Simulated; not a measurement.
**WSO (model structure): what the settings do to the optical spectrum**

Aim: to see which settings the spectrum of WSO (model structure) depends on, and what each costs. The structure is a model built here, which may or may not match a known phase.

Method: DFT, PBE, plane-wave PAW, default files, scalar-relativistic, independent-particle optical response without local fields.

## Step 1: The starting structure

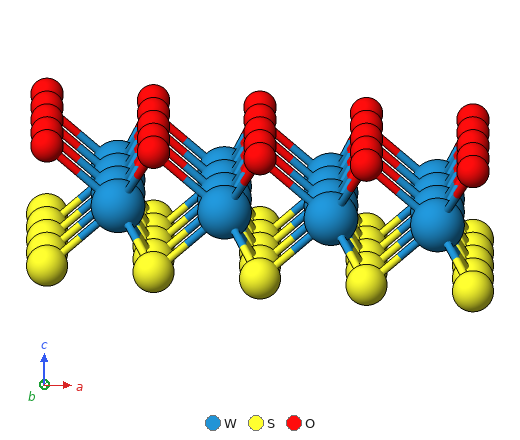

Start, viewed nearly edge on; tungsten blue, sulfur yellow, oxygen red. 4×4×1 cells are drawn. Bonds to atoms that aren't drawn are left out. Some periodic images of atoms are drawn too.

The cell holds 3 atoms: 1 W, 1 S and 1 O. Its edges and angles: a = 2.883 Å, b = 2.883 Å, c = 29.449 Å, α = 90.0°, β = 90.0°, γ = 120.0°. The S of the upper face replaced by O in a single layer of WS2. Vacuum lies along c. The height across the vacuum is the one that the program set for its solve, not the one typed.

Structure file:

```cif
data_structure
_symmetry_space_group_name_H-M 'P 1'
_symmetry_Int_Tables_number 1
_cell_length_a 2.8831
_cell_length_b 2.8831
_cell_length_c 29.4493
_cell_angle_alpha 90.000
_cell_angle_beta 90.000
_cell_angle_gamma 120.000
_cell_volume 212.00
loop_
_atom_site_label
_atom_site_type_symbol
_atom_site_fract_x
_atom_site_fract_y
_atom_site_fract_z
_atom_site_occupancy
W1 W 0.66667 0.33333 0.32461 1
S2 S 0.00000 0.00000 0.27665 1
O3 O 0.00000 0.00000 0.37257 1
```

## Step 2: Relaxation

The structure was built or cut out here, so it is relaxed before any spectrum is computed.

This step: DFT, PBE, plane-wave PAW, default files, scalar-relativistic, relaxation.

File input.yaml:

```yaml
crystal:
  lattice:
    - [2.88313619, 0.0, 0.0]
    - [-1.44156809, 2.49686918, 0.0]
    - [0.0, 0.0, 19.11892362]
  atoms:
    - { symbol: W, position: [0.66666667, 0.33333333, 0.5] }
    - { symbol: S, position: [0.0, 0.0, 0.42612978] }
    - { symbol: O, position: [0.0, 0.0, 0.57387022] }
  periodic: [true, true, false]
kpoints:
  mp_grid: { grid: [11, 11, 1] }
scf:
  occupations: { method: fermi_dirac, width: 0.05 }
hamiltonian:
  xc: pbe
  pseudopotentials: { kind: paw }
output:
  forces: true
  stress: true
relax:
  f_tol: 0.02
  max_steps: 50
  cell: {}
```

On the command line:

```sh
dft run input.yaml --threads 4 --pin off --max-ram 8192MiB --backend cpu --events-out ev --progress --plain --runs-dir out
```

Numbers of over 12 decimals in the logs are rounded to 6 here.

What it wrote:

```text
[...]
cell:  # Å, volume = 230.3297 Å³
    - [3.005193, -3.008961072239864e-9, 0]
    - [-1.502596, 2.602573, 0]
    - [0, 0, 29.449276]
  atoms:
    - { symbol: W, position: [0.666667, 0.333333, 0.329917] }
    - { symbol: S, position: [-1.161798645955021e-17, -6.216934057219386e-17, 0.274403] }
    - { symbol: O, position: [-1.135729755296966e-17, -6.234739440598292e-17, 0.369503] }
[key lines of the parts left out:]
SCF converged after 7 iterations
Free energy (F): -11855.677151 eV
Fermi energy:    -4.829304 eV
P = ½ c Tr σ = 0.0146 N/m
```

It took 14 s on 4 threads of Intel Xeon Platinum 8488C (Sapphire Rapids), shared host; peak memory 0.53 GiB.

With the open boundary the program solves in a cell lengthened to 29.4 Å along the normal; volumes below are of that cell.

Step by step:

```csv
step,energy less that of the first step (eV),largest force component (eV/Å),volume (Å³)
1,0.0000,11.2237,212.00
2,-1.4567,1.6181,233.20
3,-1.5241,0.1708,229.25
4,-1.5247,0.0152,230.13
5,-1.5248,0.0071,229.94
6*,-1.5361,0.0075,229.94
7,-1.5360,0.0004,230.33
8*,-1.5362,0.0004,230.33
```

Relaxation steps marked * repeat the geometry before them on a plane-wave basis chosen anew for their cell, so energy and pressure can jump there.

The run keeps the 6 symmetry operations that it works with, so distortions that break them were not tested.

```csv
cell as run,before,after,change
a (Å),2.883,3.005,+4.2 %
b (Å),2.883,3.005,+4.2 %
```

The atoms that moved most (Å, along periodic axes as changes of fractional coordinates times the final cell, across vacuum about the mean position):

```csv
atom,dx,dy,dz,length
W1,0.000,0.000,0.156,0.156
O3,0.000,0.000,-0.090,0.090
S2,0.000,0.000,-0.066,0.066
```

The relaxed structure:

```
W S O
1.0
     3.00519    0.00000    0.00000
    -1.50260    2.60257    0.00000
     0.00000    0.00000   29.44928
W S O
1 1 1
Direct
  0.66667 0.33333 0.32992
  0.00000 0.00000 0.27440
  0.00000 0.00000 0.36950
```

The relaxation ends with a largest force component of 3.6e-4 eV/Å.

## Step 3: Spectrum

The spectrum is a sum over vertical transitions between filled and empty bands at the fixed density, so many empty bands are needed.

This step: DFT, PBE, plane-wave PAW, default files, scalar-relativistic, independent-particle optical response without local fields.

File input.yaml:

```yaml
crystal:
  lattice:
    - [3.0051928277, -3.0e-09, 0.0]
    - [-1.5025964112, 2.6025733335, 0.0]
    - [0.0, 0.0, 29.4492763759]
  atoms:
    - { symbol: W, position: [0.6666666667, 0.3333333333, 0.3299165863] }
    - { symbol: S, position: [0.0, 0.0, 0.2744034976] }
    - { symbol: O, position: [0.0, 0.0, 0.3695030099] }
  periodic: [true, true, false]
kpoints:
  mp_grid: { grid: [10, 10, 1] }
scf:
  occupations: { method: fixed }
hamiltonian:
  xc: pbe
  pseudopotentials: { kind: paw }
output:
  optics:
    e_range: [0, 10]
    de: 0.05
    sigma: 0.1
    nscf_kmesh: { grid: [18, 18, 1] }
    bands: { spectra_wanted_up_to: 10 }
```

What it wrote:

```text
[...]
Crystal: 3 atoms, lattice volume = 230.330 Å³
Basis set: ecut = 420 eV, 4359 PW (Γ)
Bands: 17, of which v1, the nominal top of the filled ones, is band 13 counted from 1 (12 counted from 0)
[...]
k-points: 14 of 100 (time reversal used)
[...]
SCF 1 converged in 14 iterations: F = -11855.677212 eV  dr2 = 5.91e-12
[...]
SCF converged after 14 iterations
Free energy (F): -11855.677212 eV
[...]
Fermi energy:    -5.614620 eV
[...]
(head of the table of spectra)
# eps_inf(xx yy zz) = 3.327082 3.327082 2.126740
# eps_inf_bands = all
# eps_inf_summed_bands(xx yy zz) = 3.289267 3.289267 2.076023
# eps_inf_completed(xx yy zz) = 3.327082 3.327082 2.126740
# k_sum = mesh_cells
# eps2_relative_error = 0.0008
# eps_inf_relative_error = 0.0040
# f_sum_n_eff(xx yy zz) = 17.221602 17.221602 16.375083 of n_electrons = 26.000000
# f_sum_n_eff_momentum_only(xx yy zz) = 16.744074 16.744074 16.089027
# n_bands = 34
# n_bands_set_by = photon_energy
# valid_up_to_ev = 14.661568
# evaluated_top_ev = 91.300000
# all_electron_strengths = true
# band_completion = completed
# lanczos_steps = 10
# wanted_up_to_ev = 10.000000
# change_inside_cells = 0.0006 (estimated)
```

Wall time 19 s (4 threads); peak memory 1 GiB.

Numbers from this step:

```
static polarisability along x                         : 5.454 Å
onset (0.5 % absorbance, or the direct gap if higher) : 2.328 eV
strongest absorbance peak                             : 4.955 eV
peak absorbance                                       : 27.90 %
least direct gap on the mesh                          : 2.328 eV
bands summed                                          : 34
spectra valid up to                                   : 14.66 eV
program's estimate of the k-sum error in Im epsilon   : 0.08 %
electrons in the f-sum                                : 17.22
```

The absorbance of the free sheet, E ∥ x or y has structure finer than the step of the table below, so its rows give means over 0.5 eV, whole bins alone (the curve runs from 0 to 10 eV). Peaks (eV: height): 3.30: 16.1, 4.20: 18.1, 4.95: 27.9, 8.55: 17.6.

Table of absorbance of the free sheet, E ∥ x or y by photon energy; means over each step:

```csv
photon energy (eV),"absorbance of the free sheet, E ∥ x or y (%)"
1.5,0
2.0,0.136
2.5,9.06
3.0,13.2
3.5,12.2
4.0,10.5
4.5,12.7
5.0,22.4
5.5,14.3
6.0,15.5
6.5,11.6
7.0,10.3
7.5,13.7
8.0,12.4
8.5,15.7
9.0,12.6
9.5,9.52
```

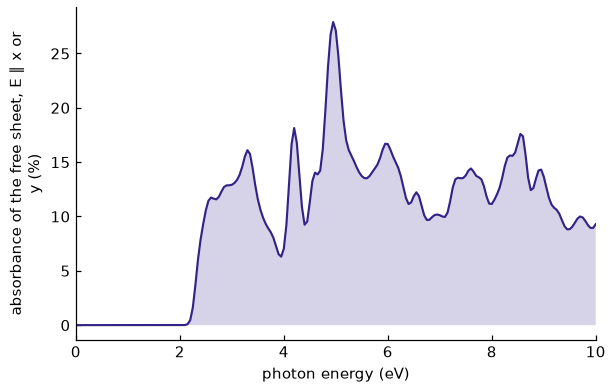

Absorbance of the free sheet, E ∥ x or y against photon energy.

## Step 4: Sum at the mesh points, 18×18×1

How good is the plain sum over mesh points?

input.yaml: that of step 3 with these lines changed.

```diff
@@ -23,2 +23,3 @@
     nscf_kmesh: { grid: [18, 18, 1] }
+    kdotp_interpolation: "off"
     bands: { spectra_wanted_up_to: 10 }
```

What it wrote:

```text
[...]
Crystal: 3 atoms, lattice volume = 230.330 Å³
Basis set: ecut = 420 eV, 4359 PW (Γ)
Bands: 17, of which v1, the nominal top of the filled ones, is band 13 counted from 1 (12 counted from 0)
[...]
k-points: 14 of 100 (time reversal used)
[...]
SCF 1 converged in 14 iterations: F = -11855.677212 eV  dr2 = 5.91e-12
[...]
SCF converged after 14 iterations
Free energy (F): -11855.677212 eV
[...]
Fermi energy:    -5.614620 eV
[...]
(head of the table of spectra)
# eps_inf(xx yy zz) = 3.326815 3.326815 2.126656
# eps_inf_bands = all
# eps_inf_summed_bands(xx yy zz) = 3.288982 3.288982 2.075903
# eps_inf_completed(xx yy zz) = 3.326815 3.326815 2.126656
# k_sum = mesh_points (output.optics.kdotp_interpolation: off)
# eps_inf_relative_error = 0.0059
# f_sum_n_eff(xx yy zz) = 17.224382 17.224382 16.374880 of n_electrons = 26.000000
# f_sum_n_eff_momentum_only(xx yy zz) = 16.744408 16.744408 16.085818
# n_bands = 34
# n_bands_set_by = photon_energy
# valid_up_to_ev = 14.771552
# evaluated_top_ev = 91.050000
# all_electron_strengths = true
# band_completion = completed
# lanczos_steps = 9
# wanted_up_to_ev = 10.000000
```

It took 12 s on 4 threads; peak memory 0.71 GiB; 46 s of CPU time.

Numbers from this step:

| Item | Value |
| --- | --- |
| static polarisability along x | 5.453 Å |
| spectra valid up to | 14.77 eV |

The sum runs over mesh points 0.13 Å⁻¹ apart with no interpolation, so peaks are partly noise of the mesh and static values carry its error.

The absorbance of the free sheet has structure finer than the step of the table below, so its rows give means over 0.5 eV, whole bins alone (the curve runs from 0 to 10 eV). Peaks (eV: height): base run 3.30: 16.1, 4.20: 18.1, 4.95: 27.9, 8.55: 17.6; sum at the mesh points, 18×18×1 3.20: 15.3, 4.20: 18.4, 4.95: 27.8, 5.95: 17.1, 8.55: 18.0, 8.95: 15.8.

The runs together. The absorbance of the free sheet by photon energy; means over each step:

```csv
photon energy (eV),base run (%),"sum at the mesh points, 18×18×1 (%)"
1.5,0,0
2.0,0.136,0.133
2.5,9.06,9.30
3.0,13.2,13.1
3.5,12.2,11.9
4.0,10.5,10.6
4.5,12.7,12.6
5.0,22.4,22.4
5.5,14.3,14.2
6.0,15.5,15.8
6.5,11.6,11.6
7.0,10.3,9.88
7.5,13.7,13.8
8.0,12.4,12.3
8.5,15.7,15.6
9.0,12.6,12.7
9.5,9.52,9.45
```

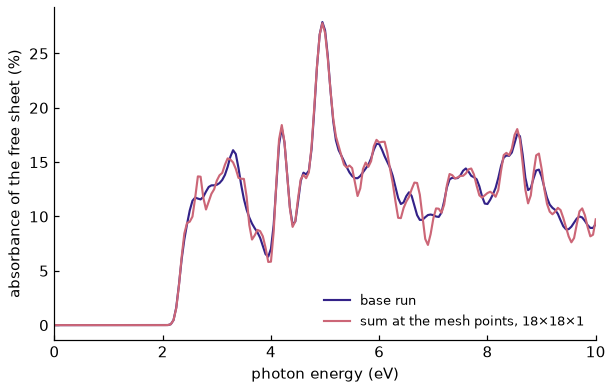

Absorbance of the free sheet against photon energy.

The static polarisability stays at 5.45 Å and the least direct gap stays at 2.33 eV, in 64 % of the base run's time.

## Step 5: Functional PBEsol

Another local or semilocal functional on the same cell shows how much of the result is the choice of functional.

This step: DFT, PBEsol, plane-wave PAW, default files, scalar-relativistic, independent-particle optical response without local fields.

input.yaml: that of step 4 with these lines changed.

```diff
@@ -15,3 +15,3 @@
 hamiltonian:
-  xc: pbe
+  xc: pbesol
   pseudopotentials: { kind: paw }
@@ -23,3 +23,2 @@
     nscf_kmesh: { grid: [18, 18, 1] }
-    kdotp_interpolation: "off"
     bands: { spectra_wanted_up_to: 10 }
```

What it wrote:

```text
[...]
Crystal: 3 atoms, lattice volume = 230.330 Å³
Basis set: ecut = 420 eV, 4359 PW (Γ)
Bands: 17, of which v1, the nominal top of the filled ones, is band 13 counted from 1 (12 counted from 0)
[...]
k-points: 14 of 100 (time reversal used)
[...]
SCF 1 converged in 14 iterations: F = -11703.809245 eV  dr2 = 3.97e-13
[...]
SCF converged after 14 iterations
Free energy (F): -11703.809245 eV
[...]
Fermi energy:    -5.658731 eV
[...]
(head of the table of spectra)
# eps_inf(xx yy zz) = 3.350320 3.350320 2.133016
# eps_inf_bands = all
# eps_inf_summed_bands(xx yy zz) = 3.312893 3.312893 2.082513
# eps_inf_completed(xx yy zz) = 3.350320 3.350320 2.133016
# k_sum = mesh_cells
# eps2_relative_error = 0.0008
# eps_inf_relative_error = 0.0042
# f_sum_n_eff(xx yy zz) = 17.289943 17.289943 16.426505 of n_electrons = 26.000000
# f_sum_n_eff_momentum_only(xx yy zz) = 16.823717 16.823717 16.152784
# n_bands = 34
# n_bands_set_by = photon_energy
# valid_up_to_ev = 14.757599
# evaluated_top_ev = 91.300000
# all_electron_strengths = true
# band_completion = completed
# lanczos_steps = 9
# wanted_up_to_ev = 10.000000
# change_inside_cells = 0.0006 (estimated)
```

The job ended after 19 s (4 threads; peak memory 1 GiB).

Read-outs, printed or worked out from the files:

| Item | Value |
| --- | --- |
| static polarisability along x | 5.508 Å |
| onset (0.5 % absorbance, or the direct gap if higher) | 2.307 eV |
| strongest absorbance peak | 4.938 eV |
| peak absorbance | 28.08 % |
| least direct gap on the mesh | 2.307 eV |
| spectra valid up to | 14.76 eV |
| electrons in the f-sum | 17.29 |

The absorbance of the free sheet has structure finer than the step of the table below, so its rows give means over 0.5 eV, whole bins alone (the curve runs from 0 to 10 eV). Peaks (eV: height): base run 3.30: 16.1, 4.20: 18.1, 4.95: 27.9, 8.55: 17.6; functional PBEsol 3.30: 16.1, 4.20: 18.4, 4.95: 28.0, 5.95: 17.1, 8.55: 17.9.

The runs together. The absorbance of the free sheet by photon energy; means over each step:

```csv
photon energy (eV),base run (%),functional PBEsol (%)
1.5,0,0
2.0,0.136,0.211
2.5,9.06,9.05
3.0,13.2,13.3
3.5,12.2,12.0
4.0,10.5,10.7
4.5,12.7,13.6
5.0,22.4,22.6
5.5,14.3,14.2
6.0,15.5,15.8
6.5,11.6,11.4
7.0,10.3,10.3
7.5,13.7,13.7
8.0,12.4,12.4
8.5,15.7,15.9
9.0,12.6,12.8
9.5,9.52,9.65
```

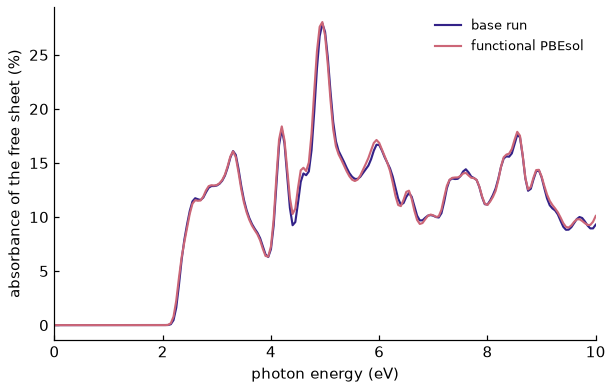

Absorbance of the free sheet, plotted against photon energy.

The static polarisability goes from 5.45 to 5.51 Å, the least direct gap goes from 2.33 to 2.31 eV, the onset goes from 2.33 to 2.31 eV and the strongest peak goes from 4.95 to 4.94 eV, at about the same cost.

## Step 6: One more variant

In this try the input is made faulty on purpose, to show what that does.

This step: DFT, PBE, plane-wave PAW, default files, scalar-relativistic, independent-particle optical response without local fields.

input.yaml: that of step 5 with these lines changed.

```diff
@@ -14,4 +14,5 @@
   occupations: { method: fixed }
+  max_iter: 60
 hamiltonian:
-  xc: pbesol
+  xc: pbe
   pseudopotentials: { kind: paw }
@@ -24 +25,2 @@
     bands: { spectra_wanted_up_to: 10 }
+    scheme: lorentzian
```

What it wrote:

```text
Error: YAML parse error: error: line 26 column 5: unknown variant `lorentzian`, expected one of fermi_dirac, gaussian, methfessel_paxton
  --> <input>:26:5
   |
24 |     nscf_kmesh: { grid: [18, 18, 1] }
25 |     bands: { spectra_wanted_up_to: 10 }
26 |     scheme: lorentzian
   |     ^ unknown variant `lorentzian`, expected one of fermi_dirac, gaussian, methfessel_paxton
```

The job ended after 0.03 s (4 threads; peak memory 0.03 GiB).

The run ended with an error.

The program's message: “Error: YAML parse error: error: line 26 column 5: unknown variant `lorentzian`, expected one of fermi_dirac, gaussian, methfessel_paxton”

The change that led to it: output.optics.scheme = "lorentzian".

The base run's input doesn't have this fault.

## Step 7: Spin-orbit coupling

Spin-orbit coupling splits p, d and f bands, most on heavy atoms, and doubles the states to solve for.

This step: DFT, PBE, plane-wave PAW, default files, with spin-orbit coupling, independent-particle optical response without local fields.

input.yaml: that of step 6 with these lines changed.

```diff
@@ -14,6 +14,8 @@
   occupations: { method: fixed }
-  max_iter: 60
 hamiltonian:
   xc: pbe
-  pseudopotentials: { kind: paw }
+  pseudopotentials: { kind: paw_fr }
+magnetization:
+  noncollinear: true
+  spin_orbit: true
 output:
@@ -25,2 +27 @@
     bands: { spectra_wanted_up_to: 10 }
-    scheme: lorentzian
```

What it wrote:

```text
[...]
Crystal: 3 atoms, lattice volume = 230.330 Å³
Basis set: ecut = 420 eV, 4359 PW (Γ)
Bands: 34, of which v1, the nominal top of the filled ones, is band 26 counted from 1 (25 counted from 0)
[...]
k-points: 14 of 100 (time reversal used)
[...]
SCF 1 converged in 17 iterations: F = -11880.278061 eV  dr2 = 1.63e-12
[...]
SCF converged after 17 iterations
Magnetization: |M| = 0.0000 μB,  M = (+0.0000, +0.0000, +0.0000) μB
[...]
Free energy (F): -11880.278061 eV
[...]
Fermi energy:    -5.610830 eV
[...]
(head of the table of spectra)
# eps_inf(xx yy zz) = 3.346669 3.346669 2.127966
# eps_inf_bands = all
# eps_inf_summed_bands(xx yy zz) = 3.306051 3.306051 2.074789
# eps_inf_completed(xx yy zz) = 3.346669 3.346669 2.127966
# k_sum = mesh_cells
# eps2_relative_error = 0.0006
# eps_inf_relative_error = 0.0041
# f_sum_n_eff(xx yy zz) = 17.017027 17.017027 16.199834 of n_electrons = 26.000000
# f_sum_n_eff_momentum_only(xx yy zz) = 16.592872 16.592872 15.981610
# n_bands = 66
# n_bands_set_by = photon_energy
# valid_up_to_ev = 13.643000
# evaluated_top_ev = 90.250000
# all_electron_strengths = true
# band_completion = completed
# lanczos_steps = 10
# wanted_up_to_ev = 10.000000
# change_inside_cells = 0.0005 (estimated)
```

The job ended after 1.8 min (4 threads; peak memory 2 GiB).

This step gave:

| Property | Result |
| --- | --- |
| static polarisability along x | 5.499 Å |
| onset (0.5 % absorbance, or the direct gap if higher) | 2.181 eV |
| strongest absorbance peak | 5.027 eV |
| peak absorbance | 21.46 % |
| least direct gap on the mesh | 2.181 eV |
| bands summed | 66 |
| spectra valid up to | 13.64 eV |
| program's estimate of the k-sum error in Im epsilon | 0.06 % |
| electrons in the f-sum | 17.02 |

The absorbance of the free sheet has structure finer than the step of the table below, so its rows give means over 0.5 eV, whole bins alone (the curve runs from 0 to 10 eV). Peaks (eV: height): base run 3.30: 16.1, 4.20: 18.1, 4.95: 27.9, 8.55: 17.6; spin-orbit coupling 3.05: 14.4, 4.40: 17.0, 5.05: 21.4, 7.65: 16.3, 8.65: 15.2.

The runs together. Absorbance of the free sheet against photon energy; means over each step:

```csv
photon energy (eV),base run (%),spin-orbit coupling (%)
1.5,0,0
2.0,0.136,1.16
2.5,9.06,8.95
3.0,13.2,13.3
3.5,12.2,11.4
4.0,10.5,9.58
4.5,12.7,14.9
5.0,22.4,19.9
5.5,14.3,15.0
6.0,15.5,15.4
6.5,11.6,12.1
7.0,10.3,10.5
7.5,13.7,13.8
8.0,12.4,12.8
8.5,15.7,14.7
9.0,12.6,13.1
9.5,9.52,9.98
```

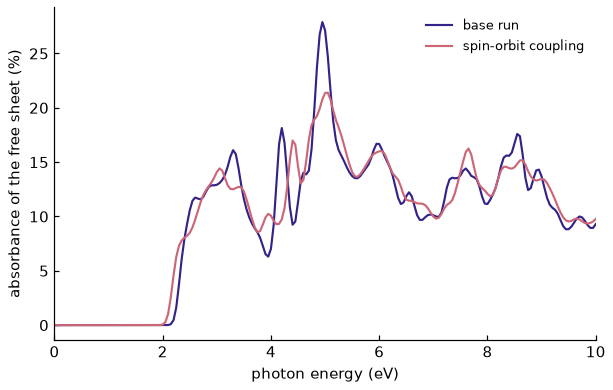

Absorbance of the free sheet against photon energy.

The static polarisability goes from 5.45 to 5.50 Å, the least direct gap goes from 2.33 to 2.18 eV, the onset goes from 2.33 to 2.18 eV and the strongest peak goes from 4.95 to 5.03 eV, at 5.4 times the base run's time.

[end of part 1 of 2]

[Logs are printed without paths, hosts, clocks, repeated set-up lines and the standing remarks that a program may print on its own settings, such as how far it seeks lower states.]

[Hosts, paths, dates, database ids (printed as entryN), source tags and the programs' standing remarks are cut or masked in the printed files.]
